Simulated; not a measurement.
# Fermi-contact shifts in NaTiSi2O6

Wanted: contact shifts and dipolar anisotropies of 23Na, 29Si and 17O in paramagnetic NaTiSi2O6 at 330 K.

Calculated with an electronic-structure code; DFT, PBEsol+U, plane-wave PAW, default files (PAW set soft_2), collinear spin, scalar-relativistic.

**1. Starting point**

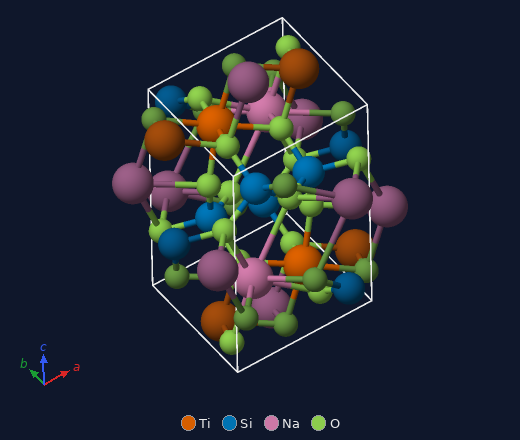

The starting structure, seen slightly off an axis (titanium orange, silicon blue, sodium pink, oxygen green). Some periodic images of atoms are drawn too.

The cell is an entry of the Crystallography Open Database; it need not be the form that is stable at ambient conditions. The atoms were relaxed beforehand at this level of theory at fixed cell, with all moments parallel.

**2. All moments parallel**

With all Ti moments parallel, the spin density at each nucleus is that of the fully magnetised paramagnet. A Hubbard U holds the open shell closer to the ion than the plain functional does, which changes how much spin reaches the ligands.

The input, input.yaml:

```yaml
crystal:
  lattice:
    - [5.2993, 0.0, 0.0]
    - [1.3875571048, 6.3907005438, 0.0]
    - [1.4060005494, 0.3185776133, 6.4406265813]
  atoms:
    - { symbol: Ti, position: [0.7486642963, 0.4032826536, 0.0962858582], spin: 1.0 }
    - { symbol: Ti, position: [0.2513357037, 0.5967173464, 0.9037141418], spin: 1.0 }
    - { symbol: Si, position: [0.7603658752, 0.88049502, 0.2030515113] }
    - { symbol: Si, position: [0.2396341248, 0.11950498, 0.7969484887] }
    - { symbol: Si, position: [0.2601785605, 0.6997309714, 0.3827617454] }
    - { symbol: Si, position: [0.7398214395, 0.3002690286, 0.6172382546] }
    - { symbol: Na, position: [0.2473002918, 0.1953521391, 0.302558352] }
    - { symbol: Na, position: [0.7526997082, 0.8046478609, 0.697441648] }
    - { symbol: O, position: [0.6913049593, 0.1156577097, 0.1088669407] }
    - { symbol: O, position: [0.3086950407, 0.8843422903, 0.8911330593] }
    - { symbol: O, position: [0.8523212439, 0.6974163498, 0.0351433972] }
    - { symbol: O, position: [0.1476787561, 0.3025836502, 0.9648566028] }
    - { symbol: O, position: [0.989150264, 0.863911715, 0.3411122027] }
    - { symbol: O, position: [0.010849736, 0.136088285, 0.6588877973] }
    - { symbol: O, position: [0.4879638947, 0.8412303526, 0.3645455455] }
    - { symbol: O, position: [0.5120361053, 0.1587696474, 0.6354544545] }
    - { symbol: O, position: [0.3537902866, 0.5334328749, 0.1983681562] }
    - { symbol: O, position: [0.6462097134, 0.4665671251, 0.8016318438] }
    - { symbol: O, position: [0.1895233405, 0.6064792284, 0.6156554884] }
    - { symbol: O, position: [0.8104766595, 0.3935207716, 0.3843445116] }
magnetization:
  spin_polarized: true
kpoints:
  mp_grid: { grid: [5, 4, 4] }
scf:
  lower_state_search: "off"
  occupations: { method: fermi_dirac, width: 0.02 }
hamiltonian:
  xc: pbesol
  hubbard: [{ species: Ti, l: d, u_eff: 3 }]
output:
  efg:
    contact_densities: true
    quadrupole_moments_barn: { Ti: 0.302, Na: 0.104, O: -0.02558 }
  forces: false
  write_density: true
  write_potential: true
  elf: true
  volumetric_format: npy
```

The run is started by

```
$ dft run input.yaml --threads 4 --pin off --max-ram 16384MiB --backend cpu --events-out ev --progress --plain --runs-dir out
```

Numbers of over 12 decimals in the logs are rounded to 6 here.

Log:

```text
[a pick of lines, long numbers rounded; other set-up, energy and force rows are left out]
Functional definition: PBEsol
Crystal: 20 atoms, lattice volume = 218.120 Å³
Basis set: ecut = 420 eV, 4259 PW (Γ)
Symmetry: 2 space group operations
Magnetic group: BNS 2.4 (UNI 4), of the structure as read, at distance tolerance 6.0e-5 Å
k-points: 42 of 80
Functional: x = pbesol(κ = 0.804, μ = 0.123457), c = pbesol(β = 0.046)
SCF iter   1: F=—  HF=-17142.576009 eV  |F-HF|=—  |Δ(HF+E_count)|=         —  Δρ=4.74e-2 (↑4.74e-2 ↓4.71e-2)  dr2=2.57e1  dr2_m=1.45e-1  M=2.000 μB ∫|m|=2.437 μB  β_m=1.00  ethr=3.10e-3  ⟨swp⟩=6.0  Hψ=29891  notcnv=0  defer=144
preconditioner: auto → Kerker (q_TF=auto, 2.503 Å⁻¹)  [metal: Δε(μ)=0.018 eV  Ē_g=13.708 eV  σ=0.020 eV  W_gap=0.22  n_scr=58 (ndim 8)  ℏωp=24.9 eV  f_vac=0.000  D(μ)=7.95/eV (n_scr^D=62)]
SCF iter   2: F=—  HF=-17139.171101 eV  |F-HF|=—  |Δ(HF+E_count)|=    3.40e0  Δρ=3.23e-2 (↑3.23e-2 ↓3.14e-2)  dr2=1.36e1  dr2_m=1.87e-2  M=2.000 μB ∫|m|=2.424 μB  β_m=1.00  ethr=3.10e-3  ⟨swp⟩=2.4  Hψ=13596  notcnv=0  defer=1165
SCF iter   3: F=—  HF=-17136.000009 eV  |F-HF|=—  |Δ(HF+E_count)|=    3.17e0  Δρ=1.59e-2 (↑1.59e-2 ↓1.40e-2)  dr2=2.36e0  dr2_m=2.75e-2  M=2.000 μB ∫|m|=2.290 μB  β_m=0.30  ethr=3.10e-3  ⟨swp⟩=3.5  Hψ=13855  notcnv=0  defer=1165
SCF iter   4: F=—  HF=-17135.571977 eV  |F-HF|=—  |Δ(HF+E_count)|=   4.28e-1  Δρ=1.03e-2 (↑1.03e-2 ↓5.51e-3)  dr2=4.92e-1  dr2_m=5.58e-2  M=2.000 μB ∫|m|=2.254 μB  β_m=0.30  ethr=1.82e-3  ⟨swp⟩=3.3  Hψ=14107  notcnv=0  defer=1140
SCF iter   5: F=—  HF=-17135.769479 eV  |F-HF|=—  |Δ(HF+E_count)|=   1.98e-1  Δρ=1.01e-2 (↑1.01e-2 ↓5.32e-3)  dr2=2.67e-1  dr2_m=6.31e-2  M=2.000 μB ∫|m|=2.238 μB  β_m=1.00  ethr=3.78e-4  ⟨swp⟩=2.4  Hψ=8791  notcnv=0  defer=1140
SCF iter   6: F=—  HF=-17135.971842 eV  |F-HF|=—  |Δ(HF+E_count)|=   2.02e-1  Δρ=2.91e-3 (↑2.42e-3 ↓2.91e-3)  dr2=5.29e-2  dr2_m=2.42e-3  M=2.000 μB ∫|m|=2.215 μB  β_m=0.30  ethr=2.06e-4  ⟨swp⟩=2.7  Hψ=13318  notcnv=0  defer=1137
SCF iter   7: F=—  HF=-17136.122858 eV  |F-HF|=—  |Δ(HF+E_count)|=   1.51e-1  Δρ=1.83e-3 (↑1.75e-3 ↓1.83e-3)  dr2=2.83e-2  dr2_m=2.61e-3  M=2.000 μB ∫|m|=2.197 μB  β_m=0.30  ethr=4.07e-5  ⟨swp⟩=2.0  Hψ=7929  notcnv=0  defer=1222
SCF iter   8: F=—  HF=-17136.206507 eV  |F-HF|=—  |Δ(HF+E_count)|=   8.36e-2  Δρ=1.52e-3 (↑1.52e-3 ↓1.40e-3)  dr2=2.04e-2  dr2_m=2.04e-3  M=2.000 μB ∫|m|=2.184 μB  β_m=0.65  ethr=2.17e-5  ⟨swp⟩=2.0  Hψ=7449  notcnv=0  defer=1328
SCF iter   9: F=—  HF=-17136.302135 eV  |F-HF|=—  |Δ(HF+E_count)|=   9.56e-2  Δρ=5.18e-4 (↑5.18e-4 ↓4.38e-4)  dr2=4.97e-3  dr2_m=1.58e-4  M=2.000 μB ∫|m|=2.143 μB  β_m=0.82  ethr=1.57e-5  ⟨swp⟩=2.3  Hψ=11707  notcnv=0  defer=1328
SCF iter  10: F=—  HF=-17136.302169 eV  |F-HF|=—  |Δ(HF+E_count)|=   3.41e-5  Δρ=3.37e-4 (↑3.37e-4 ↓2.57e-4)  dr2=2.34e-3  dr2_m=3.38e-5  M=2.000 μB ∫|m|=2.138 μB  β_m=0.91  ethr=3.82e-6  ⟨swp⟩=1.0  Hψ=7019  notcnv=0  defer=1325
SCF iter  11: F=—  HF=-17136.302076 eV  |F-HF|=—  |Δ(HF+E_count)|=   9.34e-5  Δρ=2.65e-4 (↑2.65e-4 ↓1.76e-4)  dr2=4.80e-4  dr2_m=2.69e-5  M=2.000 μB ∫|m|=2.133 μB  β_m=0.96  ethr=1.80e-6  ⟨swp⟩=2.2  Hψ=10419  notcnv=0  defer=1325
SCF iter  12: F=—  HF=-17136.302196 eV  |F-HF|=—  |Δ(HF+E_count)|=   1.20e-4  Δρ=2.21e-4 (↑2.21e-4 ↓1.22e-4)  dr2=1.44e-4  dr2_m=1.88e-5  M=2.000 μB ∫|m|=2.134 μB  β_m=0.98  ethr=3.69e-7  ⟨swp⟩=2.0  Hψ=10426  notcnv=0  defer=1325
SCF iter  13: F=—  HF=-17136.302418 eV  |F-HF|=—  |Δ(HF+E_count)|=   2.22e-4  Δρ=1.52e-4 (↑1.52e-4 ↓6.13e-5)  dr2=6.12e-5  dr2_m=9.38e-6  M=2.000 μB ∫|m|=2.136 μB  β_m=0.99  ethr=1.11e-7  ⟨swp⟩=2.0  Hψ=11396  notcnv=0  defer=1325
SCF iter  14: F=—  HF=-17136.302469 eV  |F-HF|=—  |Δ(HF+E_count)|=   5.08e-5  Δρ=1.22e-4 (↑1.22e-4 ↓4.82e-5)  dr2=3.01e-5  dr2_m=6.81e-6  M=2.000 μB ∫|m|=2.136 μB  β_m=0.99  ethr=4.71e-8  ⟨swp⟩=2.0  Hψ=12030  notcnv=0  defer=1325
SCF iter  15: F=—  HF=-17136.302626 eV  |F-HF|=—  |Δ(HF+E_count)|=   1.57e-4  Δρ=7.90e-5 (↑7.90e-5 ↓3.26e-5)  dr2=1.59e-5  dr2_m=2.42e-6  M=2.000 μB ∫|m|=2.136 μB  β_m=1.00  ethr=2.31e-8  ⟨swp⟩=2.1  Hψ=11551  notcnv=0  defer=1325
SCF iter  16: F=—  HF=-17136.302704 eV  |F-HF|=—  |Δ(HF+E_count)|=   7.82e-5  Δρ=4.02e-5 (↑4.02e-5 ↓2.47e-5)  dr2=8.17e-6  dr2_m=5.11e-7  M=2.000 μB ∫|m|=2.137 μB  β_m=1.00  ethr=1.22e-8  ⟨swp⟩=2.5  Hψ=11806  notcnv=0  defer=1325
SCF iter  17: F=—  HF=-17136.302723 eV  |F-HF|=—  |Δ(HF+E_count)|=   1.88e-5  Δρ=1.73e-5 (↑1.73e-5 ↓1.67e-5)  dr2=4.26e-6  dr2_m=1.02e-7  M=2.000 μB ∫|m|=2.137 μB  β_m=1.00  ethr=6.28e-9  ⟨swp⟩=2.1  Hψ=11399  notcnv=0  defer=1325
SCF iter  18: F=—  HF=-17136.302724 eV  |F-HF|=—  |Δ(HF+E_count)|=   9.51e-7  Δρ=1.06e-5 (↑1.06e-5 ↓7.09e-6)  dr2=8.61e-7  dr2_m=1.76e-8  M=2.000 μB ∫|m|=2.137 μB  β_m=0.94  ethr=3.28e-9  ⟨swp⟩=2.0  Hψ=11511  notcnv=0  defer=1325
SCF iter  19: F=—  HF=-17136.302724 eV  |F-HF|=—  |Δ(HF+E_count)|=   3.60e-8  Δρ=5.38e-6 (↑4.78e-6 ↓5.38e-6)  dr2=2.73e-7  dr2_m=3.07e-9  M=2.000 μB ∫|m|=2.137 μB  β_m=0.93  ethr=6.62e-10  ⟨swp⟩=2.0  Hψ=11539  notcnv=0  defer=1325
SCF iter  20: F=-17136.302724 eV  HF=-17136.302724 eV  |F-HF|=3.40e-8  |Δ(HF+E_count)|=   4.66e-8  Δρ=2.06e-6 (↑2.06e-6 ↓1.89e-6)  dr2=5.56e-8  dr2_m=4.89e-10  M=2.000 μB ∫|m|=2.137 μB  ethr=7.69e-11  ⟨swp⟩=12.5  Hψ=31427  notcnv=0
[...]
atom   2  Ti V_zz =    +7.887553   η = 0.3816   by run symmetry: allowed   C_q = +57.5975 MHz
            electrostatic potential = -2525.401223 V   contact ρ = 56638.299309 e/Å³   contact ρ_s (e/Å³): all electrons -0.761673, valence +1.026635
  atom   3  Si V_zz =    -2.896699   η = 0.1600   by run symmetry: allowed
            electrostatic potential = -1358.095223 V   contact ρ = 12753.132880 e/Å³   contact ρ_s (e/Å³): all electrons +0.097174, valence +0.097653
  atom   4  Si V_zz =    -2.896699   η = 0.1600   by run symmetry: allowed
            electrostatic potential = -1358.095223 V   contact ρ = 12753.132880 e/Å³   contact ρ_s (e/Å³): all electrons +0.097174, valence +0.097653
  atom   5  Si V_zz =    -3.319931   η = 0.1412   by run symmetry: allowed
            electrostatic potential = -1358.146957 V   contact ρ = 12753.166990 e/Å³   contact ρ_s (e/Å³): all electrons +0.129226, valence +0.130007
  atom   6  Si V_zz =    -3.319931   η = 0.1412   by run symmetry: allowed
            electrostatic potential = -1358.146957 V   contact ρ = 12753.166990 e/Å³   contact ρ_s (e/Å³): all electrons +0.129226, valence +0.130007
  atom   7  Na V_zz =    +1.158545   η = 0.2930   by run symmetry: allowed   C_q = +2.9134 MHz
            electrostatic potential = -980.435399 V   contact ρ = 5875.979251 e/Å³   contact ρ_s (e/Å³): all electrons +0.009224, valence +0.008949
  atom   8  Na V_zz =    +1.158545   η = 0.2930   by run symmetry: allowed   C_q = +2.9134 MHz
            electrostatic potential = -980.435399 V   contact ρ = 5875.979251 e/Å³   contact ρ_s (e/Å³): all electrons +0.009224, valence +0.008949
  atom   9  O  V_zz =    +5.608287   η = 0.1267   by run symmetry: allowed   C_q = -3.4688 MHz
            electrostatic potential = -622.389446 V   contact ρ = 2141.800438 e/Å³   contact ρ_s (e/Å³): all electrons -0.070502, valence -0.075727
  atom  10  O  V_zz =    +5.608287   η = 0.1267   by run symmetry: allowed   C_q = -3.4688 MHz
            electrostatic potential = -622.389446 V   contact ρ = 2141.800438 e/Å³   contact ρ_s (e/Å³): all electrons -0.070502, valence -0.075727
  atom  11  O  V_zz =    +5.026232   η = 0.5777   by run symmetry: allowed   C_q = -3.1088 MHz
            electrostatic potential = -621.829187 V   contact ρ = 2141.559648 e/Å³   contact ρ_s (e/Å³): all electrons -0.054652, valence -0.056645
  atom  12  O  V_zz =    +5.026232   η = 0.5777   by run symmetry: allowed   C_q = -3.1088 MHz
            electrostatic potential = -621.829187 V   contact ρ = 2141.559648 e/Å³   contact ρ_s (e/Å³): all electrons -0.054652, valence -0.056645
  atom  13  O  V_zz =    +8.508202   η = 0.1948   by run symmetry: allowed   C_q = -5.2625 MHz
            electrostatic potential = -621.428815 V   contact ρ = 2140.509382 e/Å³   contact ρ_s (e/Å³): all electrons +0.012299, valence +0.012725
  atom  14  O  V_zz =    +8.508202   η = 0.1948   by run symmetry: allowed   C_q = -5.2625 MHz
            electrostatic potential = -621.428815 V   contact ρ = 2140.509382 e/Å³   contact ρ_s (e/Å³): all electrons +0.012299, valence +0.012725
  atom  15  O  V_zz =    +8.522416   η = 0.1869   by run symmetry: allowed   C_q = -5.2713 MHz
            electrostatic potential = -621.436816 V   contact ρ = 2140.511908 e/Å³   contact ρ_s (e/Å³): all electrons +0.010555, valence +0.010731
  atom  16  O  V_zz =    +8.522416   η = 0.1869   by run symmetry: allowed   C_q = -5.2713 MHz
            electrostatic potential = -621.436816 V   contact ρ = 2140.511908 e/Å³   contact ρ_s (e/Å³): all electrons +0.010555, valence +0.010731
  atom  17  O  V_zz =    +4.977274   η = 0.5114   by run symmetry: allowed   C_q = -3.0786 MHz
            electrostatic potential = -621.859527 V   contact ρ = 2141.562146 e/Å³   contact ρ_s (e/Å³): all electrons -0.050735, valence -0.050503
  atom  18  O  V_zz =    +4.977274   η = 0.5114   by run symmetry: allowed   C_q = -3.0786 MHz
            electrostatic potential = -621.859527 V   contact ρ = 2141.562146 e/Å³   contact ρ_s (e/Å³): all electrons -0.050735, valence -0.050503
  atom  19  O  V_zz =    +5.792087   η = 0.2096   by run symmetry: allowed   C_q = -3.5825 MHz
            electrostatic potential = -622.495204 V   contact ρ = 2141.788391 e/Å³   contact ρ_s (e/Å³): all electrons -0.067033, valence -0.060924
  atom  20  O  V_zz =    +5.792087   η = 0.2096   by run symmetry: allowed   C_q = -3.5825 MHz
            electrostatic potential = -622.495204 V   contact ρ = 2141.788391 e/Å³   contact ρ_s (e/Å³): all electrons -0.067033, valence -0.060924
--- Band table (eV; the first three rows and the last of 84) ---
  k-point 0 ↑: bands = ["-49.5356", "-49.5174", "-42.4647", "-42.4646", "-26.1878", "-26.1439", "-25.8638", "-25.8199", "-25.7778", "-25.7018", "-14.6071", "-14.6024", "-14.5982", "-14.5945", "-14.5929", "-14.5755", "-13.4593", "-13.1103", "-11.8671", "-11.8093", "-11.5280", "-11.4958", "-11.4732", "-11.0608", "-10.7328", "-10.6085", "-10.5258", "-10.4982", "-2.4471", "-2.3970", "-0.4065", "0.3883", "0.6204", "0.7652 [...]
  k-point 1 ↑: bands = ["-49.5356", "-49.5174", "-42.4647", "-42.4646", "-26.1878", "-26.1439", "-25.8638", "-25.8200", "-25.7777", "-25.7018", "-14.6132", "-14.6065", "-14.5987", "-14.5930", "-14.5912", "-14.5776", "-13.4008", "-13.1397", "-11.8669", "-11.8101", "-11.5744", "-11.5020", "-11.4007", "-11.0781", "-10.7103", "-10.6195", "-10.5736", "-10.5087", "-2.4504", "-2.3964", "-0.2610", "0.4042", "0.5828", "0.7128 [...]
  k-point 2 ↑: bands = ["-49.5357", "-49.5174", "-42.4647", "-42.4646", "-26.1878", "-26.1439", "-25.8638", "-25.8202", "-25.7777", "-25.7018", "-14.6185", "-14.6107", "-14.5989", "-14.5916", "-14.5910", "-14.5788", "-13.3115", "-13.2004", "-11.8667", "-11.8110", "-11.6070", "-11.4996", "-11.3417", "-11.1002", "-10.6669", "-10.6551", "-10.6220", "-10.5188", "-2.4535", "-2.3961", "-0.0779", "0.4568", "0.5104", "0.6194 [...]
  k-point 41 ↓: bands = ["-48.6749", "-48.6690", "-42.4639", "-42.4638", "-25.8631", "-25.8463", "-24.7469", "-24.7300", "-24.6414", "-24.5857", "-14.6107", "-14.6102", "-14.6058", "-14.5922", "-14.5893", "-14.5781", "-12.9139", "-12.8457", "-12.6059", "-12.4280", "-11.3600", "-11.2855", "-11.2161", "-11.1145", "-10.6924", "-10.6909", "-10.5347", "-10.5282", "-1.5552", "-1.5135", "-0.6655", "-0.6069", "0.7874", "0.84 [...]
Occupation matrices written to <dir>
[key lines of the parts left out:]
SCF converged after 20 iterations
Magnetization: 2.0000 μB (66.0000 up, 64.0000 down)
Free energy (F): -17136.302724 eV
Fermi energy:    9.267096 eV
```

Run time: 74 s. Hardware: 4 threads of Arm Neoverse V1, shared host; peak memory 1.7 GiB; 4.3 min of CPU time.

The cell holds 2.00 μB on 2 Ti, so S = 0.50. The contact field is B = (2μ₀/3) μB ρ_s, 7.769 T for 1 e/Å³, and A_iso = γB/(2πS) sums over all ions. The valence part leaves out the polarisation of the shells that the files keep in the core (H has none; for Li and Na most or all inner electrons count as valence):

| site | atom | atoms in cell | links to Ti | field (T) | valence part (T) | A_iso (MHz) |
| --- | --- | --- | --- | --- | --- | --- |
| Na | 7 | 2 | 3 Ti through links of 91 to 95° (4) and 103° (2) | 0.0717 | 0.0695 | 1.62 |
| Si(1) | 3 | 2 | 3 Ti through links of 121 to 123° (2) and 147° (1) | 0.755 | 0.759 | -12.8 |
| Si(2) | 5 | 2 | 3 Ti through links of 121 to 123° (2) and 146° (1) | 1.00 | 1.01 | -17.0 |
| O(1) | 9 | 2 | bonded to 1 Ti at 1.96 Å | -0.548 | -0.588 | 6.33 |
| O(2) | 11 | 2 | bonded to 2 Ti at 2.09 Å | -0.425 | -0.440 | 4.90 |
| O(3) | 13 | 2 | no Ti within 3.2 Å | 0.0956 | 0.0989 | -1.10 |
| O(4) | 15 | 2 | no Ti within 3.2 Å | 0.0820 | 0.0834 | -0.947 |
| O(5) | 17 | 2 | bonded to 2 Ti at 2.08 to 2.11 Å | -0.394 | -0.392 | 4.55 |
| O(6) | 19 | 2 | bonded to 1 Ti at 1.99 Å | -0.521 | -0.473 | 6.01 |

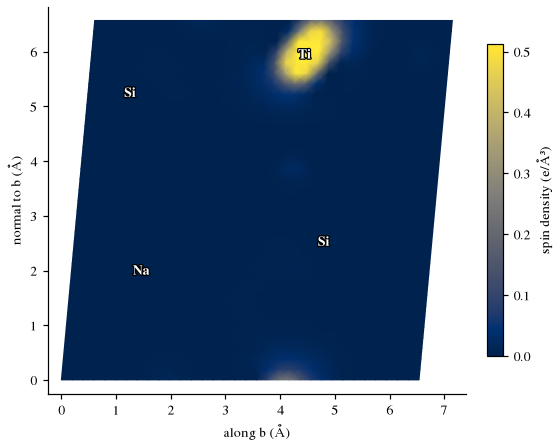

Spin density in the bc plane at fractional x = 0.240, with atoms of Ti and Si and Na within 0.2 Å of it.

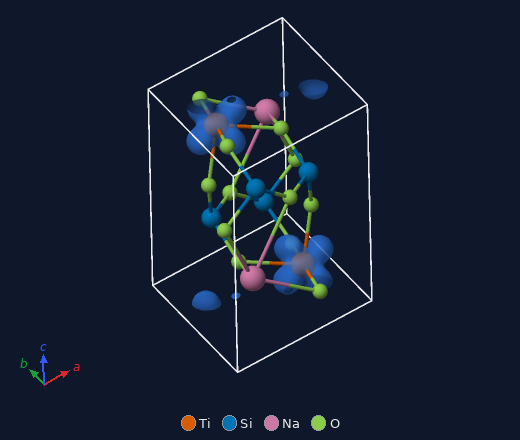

Surface of spin density = 0.092 e/Å³, which holds about 70 % of the integral of its size.

(Part 1 of 2 ends here.)

[Logs are printed without paths, hosts, clocks, repeated set-up lines and the standing remarks that a program may print on its own settings, such as how far it seeks lower states.]

[Hosts, paths, dates, database ids (printed as entryN), source tags and the programs' standing remarks are cut or masked in the printed files.]
